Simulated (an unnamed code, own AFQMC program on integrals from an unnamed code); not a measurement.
**CHAl (singlet): AFQMC on the coupled-cluster ladder at scale of all distances = 0.874, 6-31G**

Aim: compute CHAl (singlet) with auxiliary-field quantum Monte Carlo on the same integrals as coupled cluster, and set the energies side by side.

The runs use the unnamed code, Gaussian basis, and an in-house AFQMC program on its integrals; all values are calculated; 6-31G, frozen cores.

To be run: Full CI; CCSD(T) on RHF; Full CI; PBE (unrestricted); CCSDT(Q) on RHF; CCSDTQ on RHF; r2SCAN (unrestricted); PBE0 (unrestricted); B3LYP (unrestricted); wB97M-V (unrestricted); B2PLYP (unrestricted); Phaseless AFQMC, CISD trial on RHF; Phaseless AFQMC, CISD trial on RHF; Free-projection AFQMC, CISD trial on RHF; UHF; CCSD(T) on UHF; Full CI; Full CI (triplet); CCSDT(Q) on UHF; CCSDTQ on UHF; Phaseless AFQMC, CISD trial on UHF; Phaseless AFQMC, CISD trial on UHF; Free-projection AFQMC, CISD trial on UHF.

14 further runs of the same task are left out: 2 for a known fault of the program, 12 that didn't finish.

## Step 1: The geometry

The geometry derives from a PBE0/def2-TZVP stationary point (not a proven minimum). All distances are scaled together.

3 atoms, charge 0, spin multiplicity 1.

Atoms are counted from 1 here; the program's logs count them from 0.

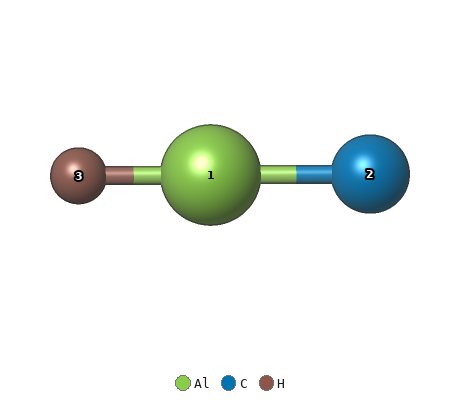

The geometry (aluminium green, carbon blue, hydrogen brown); atoms are numbered from 1 in the order of the file.

## Step 2: Full CI

Contents of in.yaml:

```yaml
crystal:
  periodic: [false, false, false]
  atoms:
    - {symbol: Al, position_ang: [0.000000, 0.000000, 0.096844]}
    - {symbol: C, position_ang: [0.000000, 0.000000, -1.584320]}
    - {symbol: H, position_ang: [0.000000, 0.000000, 1.487475]}
basis:
  gaussian: {orbitals: 6-31G}
correlation: {method: fci, electrons: outside_noble_gas}
```

Started as:

```
$ dft run in.yaml --threads 1 --pin off --events-out ev --progress --plain --max-ram 15360MiB --backend cuda --devices 0, --max-vram 18GiB
```

The log of the run, shortened:

```text
Functional definition: HF
  name "HF"
  cite "Fock, Z. Phys. 61, 126 (1930) doi:10.1007/BF01340294"
  parent pbe
[...]
498 factors; integrals over basis functions are off by at most 1.9e-7 eV
[...]
mean field -7619.70447097 eV, -280.0189744870 hartree, gradient 6.6e-6 eV, S^2 0.000000; 8 other end points of the search recorded, 0 dependent functions left out; unrestricted orbitals would lower it
determinant -7619.70447097 eV, -280.0189744870 hartree, with singles and doubles -7623.19323044 eV, -280.1471840328 hartree
determinant -7618.40157150 eV, -279.9710938146 hartree, with singles and doubles -7622.43464169 eV, -280.1193064102 hartree
unrestricted determinant -7620.82306297 eV, -280.0600819846 hartree, S^2 1.1836
6 core orbitals not correlated: weight in the atoms' cores, before any rotation towards them, 1.000 or more for the frozen orbitals, at most 0.000 for the correlated occupied ones
reference -7619.70447097 eV, -280.0189744870 hartree; 4, 4 occupied and 14, 14 virtual orbitals, 498 factors
state -7623.44694729 eV, -280.1565079549 hartree
Total energy: -7623.44694729 eV, -280.1565079549 hartree
```

Run time: 4.2 s. Hardware: 1 × NVIDIA H100 80GB HBM3 with 1 thread of AMD EPYC 7R13 (Zen 3), shared host; peak host memory 0.8 GiB.

From the report: 2,341,648 determinants, symmetry A1.

## Step 3: CCSD(T) on RHF

Changes to in.yaml since step 2:

```diff
@@ -8,2 +8,3 @@
   gaussian: {orbitals: 6-31G}
-correlation: {method: fci, electrons: outside_noble_gas}
+magnetization: {spin_polarized: false}
+correlation: {method: ccsd_t, electrons: outside_noble_gas, hamiltonian_folder: ham}
```

Same command.

The log of the run, shortened:

```text
Functional definition: HF
  name "HF"
  cite "Fock, Z. Phys. 61, 126 (1930) doi:10.1007/BF01340294"
  parent pbe
[...]
297 factors; integrals over basis functions are off by at most 1.0e-4 eV
[...]
mean field -7619.70423930 eV, -280.0189659732 hartree, gradient 6.3e-6 eV, S^2 0.000000; 8 other end points of the search recorded, 0 dependent functions left out; unrestricted orbitals would lower it
[...]
reference -7619.70423930 eV, -280.0189659732 hartree; 4, 4 occupied and 14, 14 virtual orbitals, 297 factors
second order -2.71703257 eV of doubles, -0.00000000 eV of singles
cycle   1  -3.48993533 eV  change   -1.2e-3 eV  update   5.3e-3
[...]
cycle  13  -3.50040633 eV  change    4.5e-6 eV  update   3.6e-6
perturbative correction -0.14210903 eV, -0.0052224104 hartree
Total energy: -7623.34675466 eV, -280.1528259436 hartree
```

Wall time 2.1 s (1 × NVIDIA H100 80GB HBM3 with 1 thread of AMD EPYC 7R13 (Zen 3), shared host); peak host memory 0.8 GiB.

From the report: correlation -3.6425 eV; T1 0.023; largest double amplitude 0.14.

This run also writes the integrals to the folder ham.

## Step 4: Full CI

Contents of in.yaml:

```yaml
hamiltonian:
  integrals:
    folder: ../ham
correlation: {method: fci}
```

Same command.

The log of the run:

```text
Functional definition: HF
  name "HF"
  cite "Fock, Z. Phys. 61, 126 (1930) doi:10.1007/BF01340294"
  parent pbe
  exchange = exact_x
  correlation = 0
reference -7619.70423930 eV, -280.0189659732 hartree; 4, 4 occupied and 14, 14 virtual orbitals, 297 factors
state -7623.44668781 eV, -280.1564984192 hartree
Total energy: -7623.44668781 eV, -280.1564984192 hartree
```

Run time: 2.5 s. Hardware: 1 × NVIDIA H100 80GB HBM3 with 1 thread of AMD EPYC 7R13 (Zen 3), shared host; peak host memory 0.73 GiB.

From the report: 2,341,648 determinants.

## Step 5: PBE (unrestricted)

Contents of in.yaml:

```yaml
crystal:
  periodic: [false, false, false]
  atoms:
    - {symbol: Al, position_ang: [0.000000, 0.000000, 0.096844]}
    - {symbol: C, position_ang: [0.000000, 0.000000, -1.584320]}
    - {symbol: H, position_ang: [0.000000, 0.000000, 1.487475]}
basis:
  gaussian: {orbitals: 6-31G}
magnetization: {spin_polarized: true, initial_magnetization: 0}
hamiltonian: {xc: {name: PBE}}
output: {orbitals: {seedname: orbitals}}
```

Started as:

```
$ dft run in.yaml --threads 1 --pin off --events-out ev --progress --plain --max-ram 5120MiB --backend cpu
```

The log of the run, shortened:

```text
Functional definition: PBE
  name "PBE"
  cite "Perdew, Burke & Ernzerhof, Phys. Rev. Lett. 77, 3865 (1996) doi:10.1103/PhysRevLett.77.3865"
  parent pbe
[...]
297 factors; integrals over basis functions are off by at most 1.0e-4 eV
[...]
mean field -7636.07977418 eV, -280.6207557802 hartree, gradient 5.1e-6 eV, S^2 0.962146; 18 other end points of the search recorded, 0 dependent functions left out
reference -7636.07980975 eV, -280.6207570876 hartree; 10, 10 occupied and 14, 14 virtual orbitals, 297 factors
Total energy: -7636.07980975 eV, -280.6207570876 hartree
```

It took 6 s on 1 thread of AMD EPYC 7R13 (Zen 3), shared host; peak memory 0.73 GiB.

From the report: ⟨S²⟩ of the determinant 0.962 (pure singlet: 0.00). The determinant is far from a pure spin state, so its energy mixes those of several spin states (harmless only where they are near-degenerate, as at dissociation).

## Step 6: CCSDT(Q) on RHF

Changes to in.yaml since step 5:

```diff
@@ -8,4 +8,3 @@
   gaussian: {orbitals: 6-31G}
-magnetization: {spin_polarized: true, initial_magnetization: 0}
-hamiltonian: {xc: {name: PBE}}
-output: {orbitals: {seedname: orbitals}}
+magnetization: {spin_polarized: false}
+correlation: {method: ccsdt_q, electrons: outside_noble_gas}
```

Started as:

```
$ dft run in.yaml --threads 1 --pin off --events-out ev --progress --plain --max-ram 15360MiB --backend cuda --devices 0, --max-vram 18GiB
```

The log of the run, shortened:

```text
Functional definition: HF
  name "HF"
  cite "Fock, Z. Phys. 61, 126 (1930) doi:10.1007/BF01340294"
  parent pbe
[...]
498 factors; integrals over basis functions are off by at most 1.9e-7 eV
[...]
mean field -7619.70447097 eV, -280.0189744870 hartree, gradient 6.6e-6 eV, S^2 0.000000; 8 other end points of the search recorded, 0 dependent functions left out; unrestricted orbitals would lower it
[...]
reference -7619.70447097 eV, -280.0189744870 hartree; 4, 4 occupied and 14, 14 virtual orbitals, 498 factors
second order -2.71706316 eV of doubles, -0.00000000 eV of singles
cycle   1  -3.11598431 eV  change   -4.0e-1 eV  update   9.2e-2
[...]
cycle  34  -3.70120607 eV  change   -4.5e-7 eV  update   2.0e-7
perturbative correction -0.02214812 eV, -0.0008139283 hartree
Total energy: -7623.42782516 eV, -280.1558052295 hartree
```

Run time: 3.9 s. Hardware: 1 × NVIDIA H100 80GB HBM3 with 1 thread of AMD EPYC 7R13 (Zen 3), shared host; peak host memory 0.8 GiB.

From the report: correlation -3.7234 eV; T1 0.024; largest double amplitude 0.26.

## Step 7: CCSDTQ on RHF

Changes to in.yaml since step 6:

```diff
@@ -9,2 +9,2 @@
 magnetization: {spin_polarized: false}
-correlation: {method: ccsdt_q, electrons: outside_noble_gas}
+correlation: {method: ccsdtq, electrons: outside_noble_gas}
```

Launched as before.

The log of the run, shortened:

```text
Functional definition: HF
  name "HF"
  cite "Fock, Z. Phys. 61, 126 (1930) doi:10.1007/BF01340294"
  parent pbe
[...]
498 factors; integrals over basis functions are off by at most 1.9e-7 eV
[...]
mean field -7619.70447097 eV, -280.0189744870 hartree, gradient 6.6e-6 eV, S^2 0.000000; 8 other end points of the search recorded, 0 dependent functions left out; unrestricted orbitals would lower it
[...]
reference -7619.70447097 eV, -280.0189744870 hartree; 4, 4 occupied and 14, 14 virtual orbitals, 498 factors
second order -2.71706316 eV of doubles, -0.00000000 eV of singles
cycle   1  -3.11598519 eV  change   -4.0e-1 eV  update   9.2e-2
[...]
cycle  38  -3.73620998 eV  change   -5.2e-8 eV  update   1.1e-7
WARN: the results are in doubt because among natural orbitals the method converges to other amplitudes
Total energy: -7623.44068095 eV, -280.1562776713 hartree
In doubt: among natural orbitals the method converges to other amplitudes
```

Wall time 4.2 s (1 × NVIDIA H100 80GB HBM3 with 1 thread of AMD EPYC 7R13 (Zen 3), shared host); peak host memory 0.82 GiB.

From the report: correlation -3.7362 eV; T1 0.024; largest double amplitude 0.48. Mind the lines of doubt at the end of the log.

## Step 8: r2SCAN (unrestricted)

Changes to in.yaml since step 7:

```diff
@@ -8,3 +8,3 @@
   gaussian: {orbitals: 6-31G}
-magnetization: {spin_polarized: false}
-correlation: {method: ccsdtq, electrons: outside_noble_gas}
+magnetization: {spin_polarized: true, initial_magnetization: 0}
+hamiltonian: {xc: {name: r2SCAN}}
```

Started as:

```
$ dft run in.yaml --threads 1 --pin off --events-out ev --progress --plain --max-ram 5120MiB --backend cpu
```

The log of the run, shortened:

```text
Functional definition: r2SCAN
  name "r2SCAN"
  cite "Furness, Kaplan, Ning, Perdew & Sun, J. Phys. Chem. Lett. 11, 8208 (2020) doi:10.1021/acs.jpclett.0c02405"
  cite "Furness, Kaplan, Ning, Perdew & Sun, J. Phys. Chem. Lett. 11, 9248 (2020) doi:10.1021/acs.jpclett.0c03077"
  parent r2scan
[...]
297 factors; integrals over basis functions are off by at most 1.0e-4 eV
[...]
mean field -7639.91974665 eV, -280.7618721659 hartree, gradient 6.6e-7 eV, S^2 0.975367; 17 other end points of the search recorded, 0 dependent functions left out
reference -7639.91976151 eV, -280.7618727120 hartree; 10, 10 occupied and 14, 14 virtual orbitals, 297 factors
Total energy: -7639.91976151 eV, -280.7618727120 hartree
```

Run time: 12 s. Hardware: 1 thread of AMD EPYC 7R13 (Zen 3), shared host; peak memory 0.73 GiB.

From the report: ⟨S²⟩ of the determinant 0.975 (pure singlet: 0.00). The determinant is far from a pure spin state, so its energy mixes those of several spin states (harmless only where they are near-degenerate, as at dissociation).

## Step 9: PBE0 (unrestricted)

Changes to in.yaml since step 8:

```diff
@@ -9,2 +9,3 @@
 magnetization: {spin_polarized: true, initial_magnetization: 0}
-hamiltonian: {xc: {name: r2SCAN}}
+hamiltonian: {xc: {name: PBE0}}
+output: {orbitals: {seedname: orbitals}}
```

The command is unchanged.

The log of the run, shortened:

```text
Functional definition: PBE0
  name "PBE0"
  cite "Adamo & Barone, J. Chem. Phys. 110, 6158 (1999) doi:10.1063/1.478522"
  cite "Perdew, Burke & Ernzerhof, Phys. Rev. Lett. 77, 3865 (1996) doi:10.1103/PhysRevLett.77.3865"
  parent pbe
[...]
297 factors; integrals over basis functions are off by at most 1.0e-4 eV
[...]
mean field -7636.69271693 eV, -280.6432810108 hartree, gradient 1.9e-6 eV, S^2 0.956318; 10 other end points of the search recorded, 0 dependent functions left out
reference -7636.69274372 eV, -280.6432819954 hartree; 10, 10 occupied and 14, 14 virtual orbitals, 297 factors
Total energy: -7636.69274372 eV, -280.6432819954 hartree
```

It took 3.3 s on 1 thread of AMD EPYC 7R13 (Zen 3), shared host; peak memory 1.5 GiB.

From the report: ⟨S²⟩ of the determinant 0.956 (pure singlet: 0.00). The determinant is far from a pure spin state, so its energy mixes those of several spin states (harmless only where they are near-degenerate, as at dissociation).

## Step 10: B3LYP (unrestricted)

Changes to in.yaml since step 9:

```diff
@@ -9,3 +9,2 @@
 magnetization: {spin_polarized: true, initial_magnetization: 0}
-hamiltonian: {xc: {name: PBE0}}
-output: {orbitals: {seedname: orbitals}}
+hamiltonian: {xc: {name: B3LYP}}
```

Same command.

The log of the run, shortened:

```text
Functional definition: B3LYP
  name "B3LYP"
  cite "Stephens, Devlin, Chabalowski & Frisch, J. Phys. Chem. 98, 11623 (1994) doi:10.1021/j100096a001"
  cite "Becke, Phys. Rev. A 38, 3098 (1988) doi:10.1103/PhysRevA.38.3098"
  cite "Lee, Yang & Parr, Phys. Rev. B 37, 785 (1988) doi:10.1103/PhysRevB.37.785"
  cite "Vosko, Wilk & Nusair, Can. J. Phys. 58, 1200 (1980) doi:10.1139/p80-159"
[...]
297 factors; integrals over basis functions are off by at most 1.0e-4 eV
[...]
mean field -7641.89379827 eV, -280.8344172246 hartree, gradient 3.0e-6 eV, S^2 0.944265; 15 other end points of the search recorded, 0 dependent functions left out
reference -7641.89399706 eV, -280.8344245302 hartree; 10, 10 occupied and 14, 14 virtual orbitals, 297 factors
Total energy: -7641.89399706 eV, -280.8344245302 hartree
```

It took 6 s on 1 thread of AMD EPYC 7R13 (Zen 3), shared host; peak memory 1.5 GiB.

From the report: ⟨S²⟩ of the determinant 0.944 (pure singlet: 0.00). The determinant is far from a pure spin state, so its energy mixes those of several spin states (harmless only where they are near-degenerate, as at dissociation).

## Step 11: wB97M-V (unrestricted)

Changes to in.yaml since step 10:

```diff
@@ -9,2 +9,3 @@
 magnetization: {spin_polarized: true, initial_magnetization: 0}
-hamiltonian: {xc: {name: B3LYP}}
+hamiltonian: {xc: {name: wB97M-V}}
+output: {orbitals: {seedname: orbitals}}
```

Launched as before.

The log of the run, shortened:

```text
Functional definition: wB97M-V
  name "wB97M-V"
  cite "Mardirossian & Head-Gordon, J. Chem. Phys. 144, 214110 (2016) doi:10.1063/1.4952647"
  cite "Becke, J. Chem. Phys. 107, 8554 (1997) doi:10.1063/1.475007"
  cite "Vydrov & Van Voorhis, J. Chem. Phys. 133, 244103 (2010) doi:10.1063/1.3521275"
  # Of w^i u^j: cxij and so on, Table III.
[...]
  gx(w, u) = 1 - cx + cx01*u + cx10*w
[...]
297 factors; integrals over basis functions are off by at most 1.0e-4 eV
121 factors; integrals over basis functions are off by at most 3.4e-6 eV
[...]
mean field -7640.19196308 eV, -280.7718759350 hartree, gradient 4.0e-6 eV, S^2 1.000000; 8 other end points of the search recorded, 0 dependent functions left out
reference -7640.19200492 eV, -280.7718774727 hartree; 10, 10 occupied and 14, 14 virtual orbitals, 297 factors
Total energy: -7640.19200492 eV, -280.7718774727 hartree
```

Wall time 12 s (1 thread of AMD EPYC 7R13 (Zen 3), shared host); peak memory 1.5 GiB.

From the report: ⟨S²⟩ of the determinant 1.000 (pure singlet: 0.00). The determinant is far from a pure spin state, so its energy mixes those of several spin states (harmless only where they are near-degenerate, as at dissociation).

[end of part 1 of 3]
